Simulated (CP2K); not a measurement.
# C2H3FO (acetyl fluoride): HF/3-21G

What is the energy change on altering one bond length of C2H3FO (acetyl fluoride) at HF/3-21G? 

The calculation is run with CP2K 2026.2.

3 further runs of the same task are left out: 3 set aside as unsound or not needed.

**Measured values to compare with.**

From NIST CCCBDB, for the gas: dipole moment 2.96 D.

The runs below are set against these values where they give the same quantity.

### Step 1. The system as given

The species is C2H3FO (7 atoms), meant as a singlet with charge 0. SMILES: `CC(=O)F`. Geometry: relaxed at PBE0-D4/def2-TZVP.

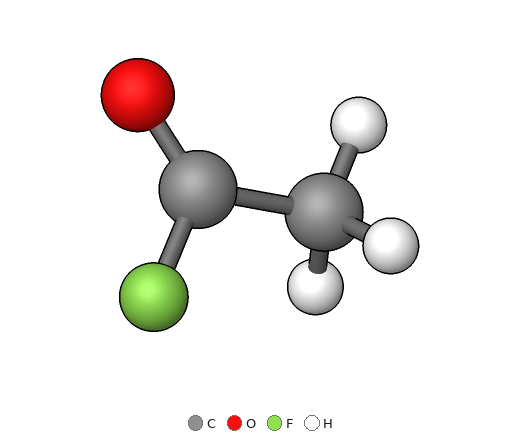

Viewed from a chosen angle; carbon grey, oxygen red, fluorine green, hydrogen white.

### Step 2. A single-point energy at HF/3-21G

Input file molecule.inp:

```
&GLOBAL
    PROJECT_NAME molecule
    RUN_TYPE ENERGY
    PRINT_LEVEL MEDIUM
&END

&FORCE_EVAL
    METHOD QS
    &DFT
        BASIS_SET_FILE_NAME ./3_21g.basis
        POTENTIAL_FILE_NAME POTENTIAL
        CHARGE 0
        MULTIPLICITY 1
        # Quickstep
        &QS
            METHOD GAPW
            EPS_DEFAULT 1.0E-10
        &END
        # real-space grids
        &MGRID
            CUTOFF 280
            REL_CUTOFF 50
            NGRIDS 4
        &END
        # cluster boundary conditions
        &POISSON
            PERIODIC NONE
            POISSON_SOLVER MULTIPOLE
        &END
        &SCF
            SCF_GUESS ATOMIC
            EPS_SCF 1.0E-06
            MAX_SCF 50
            &OT ON
                MINIMIZER DIIS
                PRECONDITIONER FULL_SINGLE_INVERSE
            &END
            &OUTER_SCF
                EPS_SCF 1.0E-06
                MAX_SCF 10
            &END
        &END
        &XC
            &XC_FUNCTIONAL NONE
            &END
            &HF
                FRACTION 1
                &SCREENING
                    EPS_SCHWARZ 1.0E-10
                    SCREEN_ON_INITIAL_P F
                &END
                &INTERACTION_POTENTIAL
                    POTENTIAL_TYPE COULOMB
                &END
                &MEMORY
                    MAX_MEMORY 1050
                &END
            &END
        &END
        # extra output
        &PRINT
            &MOMENTS
                PERIODIC F
                REFERENCE COM
                MAX_MOMENT 1
            &END
            &MO_CUBES
                NLUMO 5
                NHOMO -1
                WRITE_CUBE F
            &END
            &LOWDIN ON
            &END
            &HIRSHFELD OFF
            &END
            &MO_MOLDEN ON
                NDIGITS 8
                NLUMO 5
            &END
        &END
    &END
    # structure
    &SUBSYS
        # vacuum box
        &CELL
            ABC [angstrom] 10 8.7 10.2
            PERIODIC NONE
        &END
        &COORD
            C      5.812690     4.275415     5.680010
            C      4.632490     4.226015     4.775790
            O      3.491970     4.094675     5.044600
            F      5.016690     4.357995     3.486970
            H      5.492700     4.168465     6.713030
            H      6.508030     3.477225     5.413200
            H      6.337090     5.222775     5.540980
        &END
        &KIND C
            BASIS_SET 3-21G
            POTENTIAL ALL
            LEBEDEV_GRID 194
            RADIAL_GRID 100
        &END
        &KIND O
            BASIS_SET 3-21G
            POTENTIAL ALL
            LEBEDEV_GRID 194
            RADIAL_GRID 100
        &END
        &KIND F
            BASIS_SET 3-21G
            POTENTIAL ALL
            LEBEDEV_GRID 194
            RADIAL_GRID 100
        &END
        &KIND H
            BASIS_SET 3-21G
            POTENTIAL ALL
            LEBEDEV_GRID 194
            RADIAL_GRID 100
        &END
    &END
&END
```

The run is started by

```
$ OMP_NUM_THREADS=1 cp2k.psmp molecule.inp > molecule.out
```

The program printed:

```text
CP2K| version string:                                       CP2K version 2026.2
 CP2K| Input file name                                              molecule.inp

 GLOBAL| Basis set file name                                       ./3_21g.basis
 GLOBAL| Potential file name                                           POTENTIAL
 GLOBAL| Coordinate file name                                      __STD_INPUT__
 GLOBAL| Method name                                                        CP2K
 GLOBAL| Project name                                                   molecule
 GLOBAL| Run type                                                         ENERGY
 GLOBAL| FFT library                                                       FFTW3
 GLOBAL| Diagonalization library                                       ScaLAPACK
 GLOBAL| Global print level                                               MEDIUM
 GLOBAL| Total number of message passing processes                             1
 GLOBAL| Number of threads for this process                                    1
 GLOBAL| CPU model name                                                  UNKNOWN

 CELL| Volume [angstrom^3]:                                           887.400000
 CELL| Vector a [angstrom]:      10.000     0.000     0.000   |a| =    10.000000
 CELL| Vector b [angstrom]:       0.000     8.700     0.000   |b| =     8.700000
 CELL| Vector c [angstrom]:       0.000     0.000    10.200   |c| =    10.200000
 CELL| Angle (b,c), alpha [degree]:                                    90.000000
 CELL| Angle (a,c), beta  [degree]:                                    90.000000
 CELL| Angle (a,b), gamma [degree]:                                    90.000000
 CELL| Numerically orthorhombic:                                             YES
 CELL| Periodicity                                                          NONE

 GENERATE|  Preliminary Number of Bonds generated:                             0
 GENERATE|  Achieved consistency in connectivity generation.

 PW_GRID| Information for grid number                                          1
 PW_GRID| Cutoff [a.u.]                                                     30.6
 PW_GRID| spherical cutoff:                                                   NO
 PW_GRID|   Bounds   1              0      49                Points:          50
 PW_GRID|   Bounds   2              0      49                Points:          50
 PW_GRID|   Bounds   3              0      49                Points:          50
 PW_GRID| Volume element (a.u.^3)  0.4791E-01     Volume (a.u.^3)      5988.4721
 PW_GRID| Grid span                                                    HALFSPACE

 DFT| Spin restricted Kohn-Sham (RKS) calculation                            RKS
 DFT| Multiplicity                                                             1
 DFT| Number of spin states                                                    1
 DFT| Charge                                                                   0
 DFT| Self-interaction correction (SIC)                                       NO
 DFT| Cutoffs: density                                              1.000000E-10
 DFT|          gradient                                             1.000000E-10
 DFT|          tau                                                  1.000000E-10
 DFT|          cutoff_smoothing_range                               0.000000E+00
 DFT| XC density smoothing                                                  NONE
 DFT| XC derivatives                                                          PW

 FUNCTIONAL| NO EXCHANGE-CORRELATION FUNCTIONAL USED.

[... 259 lines left out ...]
  Decoupling Energy:                                               0.0038288845
[... 7 lines left out ...]
  Decoupling Energy:                                               0.0016969880
[... 7 lines left out ...]
  Decoupling Energy:                                               0.0006938411
[... 7 lines left out ...]
  Decoupling Energy:                                               0.0008481664
[... 7 lines left out ...]
  Decoupling Energy:                                               0.0008447789
[... 7 lines left out ...]
  Decoupling Energy:                                               0.0007594731
[... 7 lines left out ...]
  Decoupling Energy:                                               0.0007002320
[... 7 lines left out ...]
  Decoupling Energy:                                               0.0006111927
[... 7 lines left out ...]
  Decoupling Energy:                                               0.0005684938
[... 7 lines left out ...]
  Decoupling Energy:                                               0.0005522963
[... 7 lines left out ...]
  Decoupling Energy:                                               0.0005180814
[... 7 lines left out ...]
  Decoupling Energy:                                               0.0005007027
[... 19 lines left out ...]
  Core Hamiltonian energy:                                    -23.32808240881833
[... 7 lines left out ...]
  Total energy:                                              -250.40748762279412
[... 19 lines left out ...]
  Decoupling Energy:                                               0.0004949880
[... 7 lines left out ...]
  Decoupling Energy:                                               0.0004901157
[... 7 lines left out ...]
  Decoupling Energy:                                               0.0004894225
[... 7 lines left out ...]
  Decoupling Energy:                                               0.0004891237
[... 7 lines left out ...]
  Decoupling Energy:                                               0.0004890447
[... 7 lines left out ...]
  Decoupling Energy:                                               0.0004890231
[... 7 lines left out ...]
  Decoupling Energy:                                               0.0004889920
[... 7 lines left out ...]
  Decoupling Energy:                                               0.0004889724
[... 7 lines left out ...]
  Decoupling Energy:                                               0.0004889425
[... 7 lines left out ...]
  Decoupling Energy:                                               0.0004889234
[... 7 lines left out ...]
  Decoupling Energy:                                               0.0004889048
[... 7 lines left out ...]
  Decoupling Energy:                                               0.0004888839
[... 7 lines left out ...]
  Decoupling Energy:                                               0.0004888744
[... 16 lines left out ...]
  Hartree-Fock Exchange energy:                               -29.66253251624869
[... 22 lines left out ...]
  Decoupling Energy:                                               0.0004888708
[... 7 lines left out ...]
  Decoupling Energy:                                               0.0004888526
[... 7 lines left out ...]
  Decoupling Energy:                                               0.0004887951
[... 7 lines left out ...]
  Decoupling Energy:                                               0.0004887931
[... 7 lines left out ...]
  Decoupling Energy:                                               0.0004887948
[... 2 lines left out ...]
  *** SCF run converged in    17 steps ***

  Electronic density on regular grids:        -23.6438779524        8.3561220476
  Core density on regular grids:                3.0000000001      -28.9999999999
  Hard and soft densities (Lebedev):          -36.6740935073      -28.3179668245
  Total Rho_soft + Rho1_hard - Rho1_soft      -32.0000046352
  Total charge density (r-space):             -29.0000046351
  Total Rho_soft + Rho0_soft (g-space):        -0.0000047049

  Overlap energy of the core charge distribution:               0.00000689846408
  Self energy of the core charge distribution:               -239.93042502737731
  Core Hamiltonian energy:                                    -23.32794398155371
  Hartree energy:                                              69.38753608348198
  Exchange-correlation energy:                                  0.00000000000000
  Hartree-Fock Exchange energy:                               -29.66253124530985

  GAPW| Exc from hard and soft atomic rho1:                     0.00000000000000
  GAPW| local Eh = 1 center integrals:                        -26.87416438275410

  Total energy:                                              -250.40752165504890

  outer SCF iter =    3 RMS gradient =   0.65E-06 energy =       -250.4075216550
  outer SCF loop converged in   3 iterations or  117 steps

  Using OT eigensolver for additional unoccupied orbitals spin            1
  Lowest Eigenvalues of the unoccupied subspace spin            1
 -----------------------------------------------------
 OT| Eigensolver reached convergence in 59 iterations
       0.16216059      0.26812867      0.30113668      0.32936238
       0.38275396

 MO_MOLDEN| Writing      5 unoccupied orbitals to molden file

 !-----------------------------------------------------------------------------!
                     Mulliken Population Analysis

 #  Atom  Element  Kind  Atomic population                           Net charge
       1     C        1          6.722395                             -0.722395
       2     C        1          5.122279                              0.877721
       3     O        2          8.546991                             -0.546991
       4     F        3          9.398324                             -0.398324
       5     H        4          0.739955                              0.260045
       6     H        4          0.734953                              0.265047
       7     H        4          0.735103                              0.264897
 # Total charge                             32.000000                  0.000000

 !-----------------------------------------------------------------------------!

 LOWDIN POPULATION ANALYSIS

 #  Atom  Element  Kind  Atomic population                           Net charge
       1     C        1          6.332946                             -0.332946
       2     C        1          5.624718                              0.375282
       3     O        2          8.231756                             -0.231756
       4     F        3          9.201710                             -0.201710
       5     H        4          0.873883                              0.126117
       6     H        4          0.867471                              0.132529
       7     H        4          0.867516                              0.132484
 # Total charge                             32.000000                  0.000000

 ELECTRIC/MAGNETIC MOMENTS
  Reference Point [Bohr]              8.98873302      8.02229624      8.84346299
  Charges
    Electronic=    -32.00000000    Core=    32.00000000    Total=     0.00000000
  Dipoles are based on the traditional operator.
  Dipole moment [Debye]
    X=  0.2848499E+01 Y=  0.1639126E+00 Z=  0.1588006E+01  Total=      3.2653600

  Eigenvalues of the occupied subspace spin            1
 ---------------------------------------------
     -26.18768424    -20.49020118    -11.37703024    -11.20911407
      -1.64067481     -1.45138010     -1.05615928     -0.82276159
      -0.72896262     -0.71286440     -0.70550152     -0.61053391
      -0.60552444     -0.58122453     -0.51842549     -0.47860119
 Fermi Energy [eV] :  -13.023401

  Using OT eigensolver for additional unoccupied orbitals spin            1
  Lowest Eigenvalues of the unoccupied subspace spin            1
 -----------------------------------------------------
 OT| Eigensolver reached convergence in 59 iterations
       0.16216059      0.26812867      0.30113668      0.32936238
       0.38275396

 HOMO - LUMO gap [eV] :   17.436015

 ENERGY| Total FORCE_EVAL ( QS ) energy [hartree]           -250.407521655048896

 MEMORY| Estimated peak process memory [MiB]                                 502

 -------------------------------------------------------------------------------
 ----                             MULTIGRID INFO                            ----
 -------------------------------------------------------------------------------
 count for grid        1:           3333          cutoff [a.u.]          140.00
 count for grid        2:            452          cutoff [a.u.]           46.67
 count for grid        3:            120          cutoff [a.u.]           15.56
 count for grid        4:             12          cutoff [a.u.]            5.19
 total gridlevel count  :           3917

 -------------------------------------------------------------------------------
 -                                                                             -
 -                                T I M I N G                                  -
 -                                                                             -
 -------------------------------------------------------------------------------
 SUBROUTINE                       CALLS  ASD         SELF TIME        TOTAL TIME
                                MAXIMUM       AVERAGE  MAXIMUM  AVERAGE  MAXIMUM
 CP2K                                 1  1.0    0.010    0.010   29.914   29.914
 qs_energies                          1  2.0    0.000    0.000   29.606   29.606
 scf_env_do_scf                       1  3.0    0.000    0.000   28.851   28.851
 scf_env_do_scf_inner_loop          117  4.0    0.010    0.010   27.784   27.784
 fft_wrap_pw1pw2                   1293  9.4    0.018    0.018   20.391   20.391
 fft_wrap_pw1pw2_140                588 10.2    0.129    0.129   19.144   19.144
 qs_ks_update_qs_env                120  5.0    0.001    0.001   18.881   18.881
 rebuild_ks_matrix                  117  6.0    0.000    0.000   18.875   18.875
 qs_ks_build_kohn_sham_matrix       117  7.0    0.017    0.017   18.875   18.875
 fft3d_s                           1294 11.3   12.028   12.028   12.041   12.041
 qs_rho_update_rho_low              118  5.0    0.001    0.001    9.228    9.228
 calculate_rho_elec                 118  6.0    0.387    0.387    9.199    9.199
 density_rs2pw                      118  7.0    0.005    0.005    8.373    8.373
 pw_gather_s                        707 10.8    6.636    6.636    6.636    6.636
 sum_up_and_integrate               117  8.0    0.001    0.001    5.911    5.911
 -------------------------------------------------------------------------------

 -------------------------------------------------------------------------------
```

Run time: 30 s. Hardware: 1 thread of Arm Neoverse V1, shared host; peak memory 0.49 GiB.

(Continued in part 2 of 2.)
